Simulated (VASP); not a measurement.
# MnS with LDA: from relaxation to properties, part 5 of 5

Wanted: the relaxed cell of MnS and its properties. The cell is invented: it takes the structure of a Materials Project entry for MnSe (space group 225 there), with some of its atoms replaced by other elements, volume scaled by an estimate. It may not be a known or stable phase. The atoms of the start are displaced at random from the sites of a Fm-3m cell.

VASP 6.6.1, plane waves and PAW; the level of theory is named at each step.

Still holding for the runs below: The cell holds one magnetic atom, so no antiferromagnetic order fits into it. Experiment finds antiferromagnetic order in this phase (below 150 K, arxiv:1108.4537), so this ferromagnetic run describes another state. The k-mesh is coarse for a metal.

So far, moment of the cell, from the last line of the log (μB): step 2 (rough relaxation of the start cell) 3.78; step 6 (bands along the symmetry lines (LDA)) 3.28; step 7 (density of states (LDA)) 3.31; step 8 (core levels (LDA)) 3.28; step 9 (volume scan with LDA, volume scale 0.94) 3.05.

### 10. Volume scan with LDA, volume scale 0.96

Level of this step: LDA, spin-polarised from a ferromagnetic start; plane waves and PAW (Mn_pv, S) (VASP).

File INCAR:

```
SYSTEM = MnS
PREC = Accurate
ENCUT = 400
EDIFF = 1E-06
NELM = 100
ISMEAR = 0
SIGMA = 0.05
LREAL = .FALSE.
ALGO = Normal
GGA = CA
NBANDS = 16
ISPIN = 2
MAGMOM = 3.055 0.047
LMAXMIX = 4
LORBIT = 11
LWAVE = .FALSE.
LCHARG = .FALSE.
ISIF = 2
```

File POSCAR:

```
MnS
1.0
    0.0000000000      2.3429089273      2.3429089273
    2.3429089273      0.0000000000      2.3429089273
    2.3429089273      2.3429089273      0.0000000000
Mn S
1 1
Direct
    0.5000000000      0.5000000000      0.5000000000
    0.0000000000      0.0000000000      0.0000000000
```

File KPOINTS:

```
Automatic mesh
0
Gamma
7 7 7
0 0 0
```

The projector-augmented-wave data sets are Mn_pv and S (LDA family, release 64).

On the command line:

```
$ mpirun -np 1 vasp_std
```

Output:

```text
[... set-up lines as in an earlier step ...]
 entering main loop
       N       E                     dE             d eps       ncg     rms          rms(c)
DAV:   1     0.117028505512E+03    0.11703E+03   -0.94413E+03  1296   0.112E+03
DAV:   2    -0.123662577822E+02   -0.12939E+03   -0.12391E+03  1496   0.306E+02
DAV:   3    -0.165294884108E+02   -0.41632E+01   -0.41357E+01  1440   0.600E+01
DAV:   4    -0.165715968373E+02   -0.42108E-01   -0.42098E-01  1672   0.621E+00
DAV:   5    -0.165723370895E+02   -0.74025E-03   -0.74025E-03  1456   0.796E-01    0.159E+01
DAV:   6    -0.159991725033E+02    0.57316E+00   -0.97637E+00  1296   0.437E+01    0.117E+01
DAV:   7    -0.153766109077E+02    0.62256E+00   -0.25078E+00  1288   0.255E+01    0.660E+00
DAV:   8    -0.153643008349E+02    0.12310E-01   -0.82452E-02  1376   0.287E+00    0.335E+00
DAV:   9    -0.153601515045E+02    0.41493E-02   -0.14371E-02  1792   0.130E+00    0.680E-01
DAV:  10    -0.153618223832E+02   -0.16709E-02   -0.36701E-03  1392   0.635E-01    0.343E-01
DAV:  11    -0.153621229500E+02   -0.30057E-03   -0.65375E-04  1624   0.271E-01    0.116E-01
DAV:  12    -0.153621226669E+02    0.28311E-06   -0.79924E-05  1488   0.674E-02    0.689E-02
DAV:  13    -0.153621223382E+02    0.32869E-06   -0.67220E-06  1648   0.254E-02
   1 F= -.15362122E+02 E0= -.15360832E+02  d E =-.258098E-02  mag=     3.0996
```

It took 4.4 s on 1 MPI rank of Intel Xeon 6975P-C (Granite Rapids), shared host; peak memory 0.13 GiB.

OUTCAR, selected parts (step 10):

```text
   ENCUT  =  400.0 eV  29.40 Ry    5.42 a.u.   5.40  5.40  5.40*2*pi/ulx,y,z

   NELECT =      19.0000    total number of electrons

 E-fermi :  10.1347

 spin component 1
 k-point     1 :       0.0000    0.0000    0.0000
  band No.  band energies     occupation
    ...
      8       7.3051      1.00000
      9       7.3051      1.00000
     10       8.2649      1.00000
     11       8.2649      1.00000
     12       8.2649      1.00000
     13      15.1946      0.00000
     14      20.0706      0.00000
     15      20.0706      0.00000
     16      20.0706      0.00000

 k-point     2 :       0.1429    0.0000    0.0000
  band No.  band energies     occupation
    ...
      8       7.3513      1.00000
      9       7.3513      1.00000
     10       8.2796      1.00000
     11       9.5654      1.00000
     12       9.5654      1.00000
     13      16.1345      0.00000
     14      18.6262      0.00000
     15      19.8568      0.00000
     16      19.8568      0.00000

  Total        0.6670680      0.6670680      0.6670680      0.0000000      0.0000000      0.0000000
  in kB       41.5512837     41.5512837     41.5512837      0.0000000      0.0000000      0.0000000
  external PRESSURE =      41.5512837 kB  Pullay stress =       0.0000000 kB

 POSITION                                       TOTAL-FORCE (eV/Angst)
 -----------------------------------------------------------------------------------
      2.34291      2.34291      2.34291         0.000000      0.000000     -0.000000
      0.00000      0.00000      0.00000        -0.000000     -0.000000      0.000000
 -----------------------------------------------------------------------------------
    total drift:                                0.000000     -0.000000      0.000000

  FREE ENERGIE OF THE ION-ELECTRON SYSTEM (eV)
  ---------------------------------------------------
  free  energy   TOTEN  =       -15.3621223382 eV

  energy  without entropy=      -15.3595413580  energy(sigma->0) =      -15.36083185

 magnetization (x)
# of ion       s       p       d       tot
------------------------------------------
    1        0.049   0.031   2.811   2.892
    2        0.016   0.032   0.000   0.048
--------------------------------------------------
tot          0.065   0.063   2.811   2.940

[... 4 parts as in an earlier step ...]

[... 17 further parts left out ...]
```

This step gave:

- SCF cycles: 13
- free energy (TOTEN): -15.36 eV
- energy at zero smearing: -15.36 eV
- Fermi energy: 10.13 eV
- pressure: 4.155 GPa
- moment of the cell, from the last line of the log: 3.100 μB

Spin moment in the PAW sphere by atom:

```csv
atom,spin moment in the PAW sphere (μB)
Mn1,2.89
S2,0.05
```

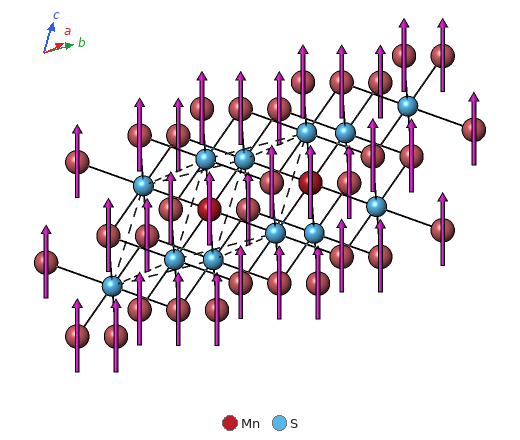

Spin moment in the PAW sphere as arrows, the longest 2.89 μB. Up and down stand for the sign. Arrows give size and sign along the axis of quantisation, drawn up and down the page. 1×2×1 cells are drawn. Some periodic images of atoms are drawn too.

The pressure falls from 7.82 to 4.16 GPa.

### 11. Volume scan with LDA, volume scale 0.98

INCAR is that of step 10.

File POSCAR:

```
MnS
1.0
    0.0000000000      2.3590674305      2.3590674305
    2.3590674305      0.0000000000      2.3590674305
    2.3590674305      2.3590674305      0.0000000000
Mn S
1 1
Direct
    0.5000000000      0.5000000000      0.5000000000
    0.0000000000      0.0000000000      0.0000000000
```

KPOINTS is that of step 10.

On the command line:

```
$ mpirun -np 1 vasp_std
```

Output:

```text
[... set-up lines as in an earlier step ...]
 entering main loop
       N       E                     dE             d eps       ncg     rms          rms(c)
DAV:   1     0.121411915635E+03    0.12141E+03   -0.92946E+03  1280   0.109E+03
DAV:   2    -0.120630521612E+02   -0.13347E+03   -0.12795E+03  1416   0.309E+02
DAV:   3    -0.165432869122E+02   -0.44802E+01   -0.44568E+01  1536   0.627E+01
DAV:   4    -0.165862270894E+02   -0.42940E-01   -0.42935E-01  1568   0.625E+00
[...]
DAV:  13    -0.153738399222E+02   -0.62011E-05   -0.30943E-05  1448   0.462E-02    0.431E-02
DAV:  14    -0.153738430974E+02   -0.31753E-05   -0.16473E-05  1504   0.422E-02    0.975E-03
DAV:  15    -0.153738430629E+02    0.34531E-07   -0.16574E-06  1056   0.984E-03
   1 F= -.15373843E+02 E0= -.15372147E+02  d E =-.339203E-02  mag=     3.1479
```

Wall time 5 s (1 MPI rank); peak memory 0.13 GiB.

OUTCAR, selected parts (step 11):

```text
  Total        0.2271338      0.2271338      0.2271338      0.0000000      0.0000000      0.0000000
  in kB       13.8593005     13.8593005     13.8593005      0.0000000      0.0000000      0.0000000
  external PRESSURE =      13.8593005 kB  Pullay stress =       0.0000000 kB

 POSITION                                       TOTAL-FORCE (eV/Angst)
 -----------------------------------------------------------------------------------
      2.35907      2.35907      2.35907         0.000000      0.000000      0.000000
      0.00000      0.00000      0.00000        -0.000000     -0.000000      0.000000
 -----------------------------------------------------------------------------------
    total drift:                                0.000000     -0.000000      0.000000

  FREE ENERGIE OF THE ION-ELECTRON SYSTEM (eV)
  ---------------------------------------------------
  free  energy   TOTEN  =       -15.3738430629 eV

  energy  without entropy=      -15.3704510352  energy(sigma->0) =      -15.37214705

 magnetization (x)
# of ion       s       p       d       tot
------------------------------------------
    1        0.048   0.031   2.859   2.939
    2        0.016   0.029   0.000   0.044
--------------------------------------------------
tot          0.064   0.060   2.859   2.983

[... 1 part as in an earlier step ...]

[... 2 further parts left out ...]
[key lines of the parts left out:]
E-fermi :   9.8796
```

Spin moment in the PAW sphere by atom:

```csv
atom,spin moment in the PAW sphere (μB)
Mn1,2.94
S2,0.04
```

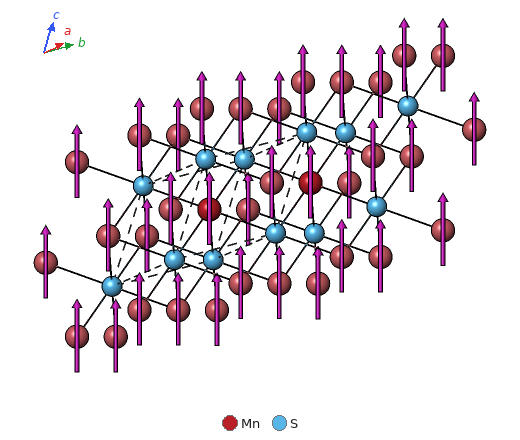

Spin moment in the PAW sphere as arrows, the longest 2.94 μB. Up and down stand for the sign. Arrows give size and sign along the axis of quantisation, drawn up and down the page. 1×2×1 cells are drawn. Some periodic images of atoms are drawn too.

The pressure falls from 4.16 to 1.39 GPa.

### 12. Volume scan with LDA, volume scale 1

INCAR is that of step 11.

File POSCAR:

```
MnS
1.0
    0.0000000000      2.3750075588      2.3750075588
    2.3750075588      0.0000000000      2.3750075588
    2.3750075588      2.3750075588      0.0000000000
Mn S
1 1
Direct
    0.5000000000      0.5000000000      0.5000000000
    0.0000000000      0.0000000000      0.0000000000
```

KPOINTS is that of step 11.

On the command line:

```
$ mpirun -np 1 vasp_std
```

Output:

```text
[... set-up lines as in an earlier step ...]
 entering main loop
       N       E                     dE             d eps       ncg     rms          rms(c)
[... 14 cycles as in an earlier step ...]
   1 F= -.15379187E+02 E0= -.15377961E+02  d E =-.245159E-02  mag=     3.2822
```

Run time: 4.4 s. Hardware: 1 MPI rank; peak memory 0.13 GiB.

Parts of OUTCAR (step 12):

```text
[... 7 parts as in an earlier step ...]

[... 1 further part left out ...]
[key lines of the parts left out:]
E-fermi :   9.6343
```

The pressure falls from 1.39 to -0.16 GPa, so it vanishes between these two volumes.

### 13. Volume scan with LDA, volume scale 1.02

INCAR is that of step 12.

File POSCAR:

```
MnS
1.0
    0.0000000000      2.3907365441      2.3907365441
    2.3907365441      0.0000000000      2.3907365441
    2.3907365441      2.3907365441      0.0000000000
Mn S
1 1
Direct
    0.5000000000      0.5000000000      0.5000000000
    0.0000000000      0.0000000000      0.0000000000
```

KPOINTS is that of step 12.

On the command line:

```
$ mpirun -np 1 vasp_std
```

Output:

```text
[... set-up lines as in an earlier step ...]
 entering main loop
       N       E                     dE             d eps       ncg     rms          rms(c)
DAV:   1     0.121369247892E+03    0.12137E+03   -0.94747E+03  1280   0.110E+03
DAV:   2    -0.119899846654E+02   -0.13336E+03   -0.12783E+03  1400   0.307E+02
DAV:   3    -0.165449050992E+02   -0.45549E+01   -0.45276E+01  1608   0.624E+01
DAV:   4    -0.165888480422E+02   -0.43943E-01   -0.43930E-01  1496   0.626E+00
[...]
DAV:  12    -0.153800370571E+02    0.34970E-05   -0.83037E-05  1408   0.638E-02    0.743E-02
DAV:  13    -0.153800348625E+02    0.21946E-05   -0.82359E-06  1504   0.379E-02    0.236E-02
DAV:  14    -0.153800347410E+02    0.12154E-06   -0.22955E-06  1008   0.109E-02
   1 F= -.15380035E+02 E0= -.15378957E+02  d E =-.215622E-02  mag=     3.4130
```

Wall time 4.6 s (1 MPI rank); peak memory 0.13 GiB.

From OUTCAR (step 13):

```text
  Total       -0.1884820     -0.1884820     -0.1884820     -0.0000000     -0.0000000      0.0000000
  in kB      -11.0498197    -11.0498197    -11.0498197     -0.0000000     -0.0000000      0.0000000
  external PRESSURE =     -11.0498197 kB  Pullay stress =       0.0000000 kB

 POSITION                                       TOTAL-FORCE (eV/Angst)
 -----------------------------------------------------------------------------------
      2.39074      2.39074      2.39074         0.000000      0.000000      0.000000
      0.00000      0.00000      0.00000        -0.000000     -0.000000     -0.000000
 -----------------------------------------------------------------------------------
    total drift:                                0.000000     -0.000000      0.000000

  FREE ENERGIE OF THE ION-ELECTRON SYSTEM (eV)
  ---------------------------------------------------
  free  energy   TOTEN  =       -15.3800347410 eV

  energy  without entropy=      -15.3778785194  energy(sigma->0) =      -15.37895663

 magnetization (x)
# of ion       s       p       d       tot
------------------------------------------
    1        0.048   0.033   3.095   3.176
    2        0.021   0.025   0.000   0.046
--------------------------------------------------
tot          0.069   0.058   3.095   3.222

[... 1 part as in an earlier step ...]

[... 2 further parts left out ...]
[key lines of the parts left out:]
E-fermi :   9.4098
```

The pressure falls from -0.16 to -1.10 GPa.

The run ends at a pressure of -1.10 GPa.

### 14. Volume scan with LDA, volume scale 1.04

INCAR is that of step 13.

File POSCAR:

```
MnS
1.0
    0.0000000000      2.4062612423      2.4062612423
    2.4062612423      0.0000000000      2.4062612423
    2.4062612423      2.4062612423      0.0000000000
Mn S
1 1
Direct
    0.5000000000      0.5000000000      0.5000000000
    0.0000000000      0.0000000000      0.0000000000
```

KPOINTS is that of step 13.

On the command line:

```
$ mpirun -np 1 vasp_std
```

Output:

```text
[... set-up lines as in an earlier step ...]
 entering main loop
       N       E                     dE             d eps       ncg     rms          rms(c)
DAV:   1     0.117802411901E+03    0.11780E+03   -0.93658E+03  1280   0.108E+03
DAV:   2    -0.120616312094E+02   -0.12986E+03   -0.12453E+03  1424   0.302E+02
DAV:   3    -0.165318173516E+02   -0.44702E+01   -0.44442E+01  1544   0.612E+01
DAV:   4    -0.165782810776E+02   -0.46464E-01   -0.46425E-01  1576   0.638E+00
[...]
DAV:  12    -0.153740434905E+02    0.25969E-05   -0.39615E-05  1456   0.550E-02    0.524E-02
DAV:  13    -0.153740446336E+02   -0.11431E-05   -0.19950E-06  1472   0.131E-02    0.213E-02
DAV:  14    -0.153740445797E+02    0.53892E-07   -0.87708E-07   704   0.881E-03
   1 F= -.15374045E+02 E0= -.15372956E+02  d E =-.217644E-02  mag=     3.4141
```

Wall time 4.4 s (1 MPI rank); peak memory 0.13 GiB.

OUTCAR, selected parts (step 14):

```text
  Total       -0.6700151     -0.6700151     -0.6700151     -0.0000000     -0.0000000      0.0000000
  in kB      -38.5244880    -38.5244880    -38.5244880     -0.0000000     -0.0000000      0.0000000
  external PRESSURE =     -38.5244880 kB  Pullay stress =       0.0000000 kB

 POSITION                                       TOTAL-FORCE (eV/Angst)
 -----------------------------------------------------------------------------------
      2.40626      2.40626      2.40626         0.000000      0.000000      0.000000
      0.00000      0.00000      0.00000        -0.000000     -0.000000     -0.000000
 -----------------------------------------------------------------------------------
    total drift:                                0.000000     -0.000000      0.000000

  FREE ENERGIE OF THE ION-ELECTRON SYSTEM (eV)
  ---------------------------------------------------
  free  energy   TOTEN  =       -15.3740445797 eV

  energy  without entropy=      -15.3718681436  energy(sigma->0) =      -15.37295636

 magnetization (x)
# of ion       s       p       d       tot
------------------------------------------
    1        0.047   0.031   3.108   3.187
    2        0.020   0.018   0.000   0.039
--------------------------------------------------
tot          0.067   0.050   3.108   3.225

[... 1 part as in an earlier step ...]

[... 2 further parts left out ...]
[key lines of the parts left out:]
E-fermi :   9.1829
```

The pressure falls from -1.10 to -3.85 GPa.

The run ends at a pressure of -3.85 GPa.

### 15. Volume scan with LDA, volume scale 1.06

A prediction first. A parabola through the 6 pressures of evenly scaled cells so far, P = -0.27 -96.4 t +477 t² GPa with t = ln(V/V₁) and V₁ the volume at scale 1, gives -4.27 GPa at t = +0.0583.

INCAR is that of step 14.

File POSCAR:

```
MnS
1.0
    0.0000000000      2.4215881603      2.4215881603
    2.4215881603      0.0000000000      2.4215881603
    2.4215881603      2.4215881603      0.0000000000
Mn S
1 1
Direct
    0.5000000000      0.5000000000      0.5000000000
    0.0000000000      0.0000000000      0.0000000000
```

KPOINTS is that of step 14.

On the command line:

```
$ mpirun -np 1 vasp_std
```

Output:

```text
[... set-up lines as in an earlier step ...]
 entering main loop
       N       E                     dE             d eps       ncg     rms          rms(c)
DAV:   1     0.117322249191E+03    0.11732E+03   -0.94247E+03  1288   0.109E+03
DAV:   2    -0.120442946465E+02   -0.12937E+03   -0.12422E+03  1432   0.302E+02
DAV:   3    -0.165146397412E+02   -0.44703E+01   -0.44464E+01  1576   0.613E+01
DAV:   4    -0.165607408337E+02   -0.46101E-01   -0.46078E-01  1552   0.635E+00
[...]
DAV:  12    -0.153596038132E+02    0.31129E-05   -0.30757E-05  1464   0.468E-02    0.494E-02
DAV:  13    -0.153596056492E+02   -0.18360E-05   -0.31827E-06  1424   0.182E-02    0.222E-02
DAV:  14    -0.153596059536E+02   -0.30447E-06   -0.11068E-06   728   0.104E-02
   1 F= -.15359606E+02 E0= -.15358488E+02  d E =-.223499E-02  mag=     3.4141
```

Wall time 4.4 s (1 MPI rank); peak memory 0.13 GiB.

Parts of OUTCAR (step 15):

```text
  Total       -1.1142269     -1.1142269     -1.1142269      0.0000000     -0.0000000      0.0000000
  in kB      -62.8569617    -62.8569617    -62.8569617      0.0000000     -0.0000000      0.0000000
  external PRESSURE =     -62.8569617 kB  Pullay stress =       0.0000000 kB

 POSITION                                       TOTAL-FORCE (eV/Angst)
 -----------------------------------------------------------------------------------
      2.42159      2.42159      2.42159         0.000000      0.000000     -0.000000
      0.00000      0.00000      0.00000        -0.000000     -0.000000      0.000000
 -----------------------------------------------------------------------------------
    total drift:                                0.000000     -0.000000      0.000000

  FREE ENERGIE OF THE ION-ELECTRON SYSTEM (eV)
  ---------------------------------------------------
  free  energy   TOTEN  =       -15.3596059536 eV

  energy  without entropy=      -15.3573709631  energy(sigma->0) =      -15.35848846

 magnetization (x)
# of ion       s       p       d       tot
------------------------------------------
    1        0.046   0.030   3.120   3.196
    2        0.020   0.012   0.000   0.032
--------------------------------------------------
tot          0.065   0.042   3.120   3.227

[... 1 part as in an earlier step ...]

[... 2 further parts left out ...]
[key lines of the parts left out:]
E-fermi :   8.9632
```

The pressure falls from -3.85 to -6.29 GPa. The parabola predicted -4.27 GPa, +2.01 GPa off.

### 16. Comparing the runs

Times are for 1 MPI rank of Intel Xeon 6975P-C (Granite Rapids), shared host. The runs compared:

```csv
no.,volume scale,energy above the lowest point (meV/atom),pressure (GPa),time,memory (GiB)
1,0.94,21.12,7.819,4.4 s,0.13
2,0.96,9.06,4.155,4.4 s,0.13
3,0.98,3.4,1.386,5 s,0.13
4,1,0.5,-0.1586,4.4 s,0.13
5,1.02,0,-1.105,4.6 s,0.13
6,1.04,3,-3.852,4.4 s,0.13
7,1.06,10.23,-6.286,4.4 s,0.13
```

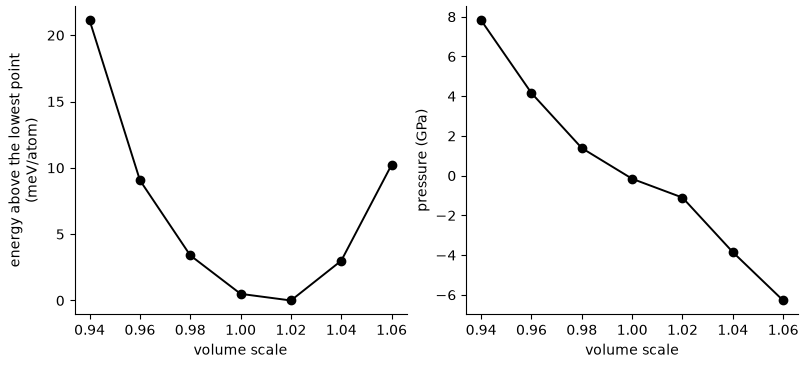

The series as plots.

### 17. Fit for LDA

This step: Birch-Murnaghan fit, LDA; plane waves and PAW (VASP 6.6.1).

No new run; the numbers come from the runs before.

This step gave:

| Property | Result |
| --- | --- |
| pressure derivative of the bulk modulus | 3.022 |
| r.m.s. error of the fit | 5.05e-4 eV/atom |
| minimum inside the sampled range | yes |
| bulk modulus | 99.85 GPa |
| equilibrium volume of the fit | 13.51 Å³/atom |

Table of energy above the fitted minimum by volume:

```csv
volume (Å³/atom),energy above the fitted minimum (eV/atom)
12.593,0.0215
12.861,0.00947
13.129,0.00381
13.397,9.0e-4
13.665,4.0e-4
13.932,0.00340
14.200,0.0106
```

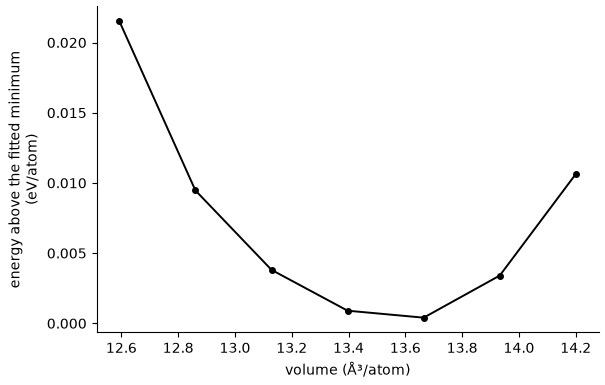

Energy above the fitted minimum against volume.

The fitted volume lies +0.83 % from the relaxed one. At a finite cutoff and mesh the minimum of the energy and the zero of the stress don't quite coincide, and the relaxation stops at a threshold.

### 18. What came out

```yaml
relaxed_volume: 13.40 Å³/atom
relaxed_conventional_cell_a_b_c: 4.750, 4.750, 4.750 Å
space_group_after_relaxing_within_0p02_a: Fm-3m (No. 225)
moment_of_the_cell_7x7x7_mesh: 3.28 μB
largest_site_moment_7x7x7_mesh: 3.06 μB on Mn1
band_gap: none, a metal
dos_at_the_fermi_level: 1.86 states/eV/cell
shallowest_level_of_the_frozen_cores: Mn1 3s, 78.5 eV deep
bulk_modulus_from_the_fit: 99.8 GPa
volume_from_the_fit: 13.5 Å³/atom
```

**Reading.** With LDA, MnS relaxes to 13.40 Å³/atom in space group Fm-3m, comes out as a metal, keeps moments of up to 3.06 μB (7×7×7 mesh) and has a bulk modulus of 99.8 GPa. Bands along the symmetry lines (LDA), spin up: Of the bands kept, 2 cross the Fermi level on this path. Bands along the symmetry lines (LDA), spin down: Of the bands kept, 5 cross the Fermi level on this path. The k-sampling is coarse for a metal, so the Fermi level, moments, pressures and the shape of the cell carry errors. Only the typed magnetic starts were tried, so the magnetic ground state may differ and with it the other results. No search among competing phases was made. All values are for a static lattice at zero temperature.

[Lines on the potential files, build, host, timing and source positions are cut from VASP's logs without a mark.]

[Logs are printed without paths, hosts, clocks, repeated set-up lines and the standing remarks that a program may print on its own settings, such as how far it seeks lower states.]

[Hosts, paths, dates, database ids (printed as entryN), source tags and the programs' standing remarks are cut or masked in the printed files.]

[A measured line is paired with the nearest computed mode of its activity, which favours agreement.]

[In band tables of VASP the shares of atoms and orbitals are scaled to a sum of 1 inside the atoms' spheres.]
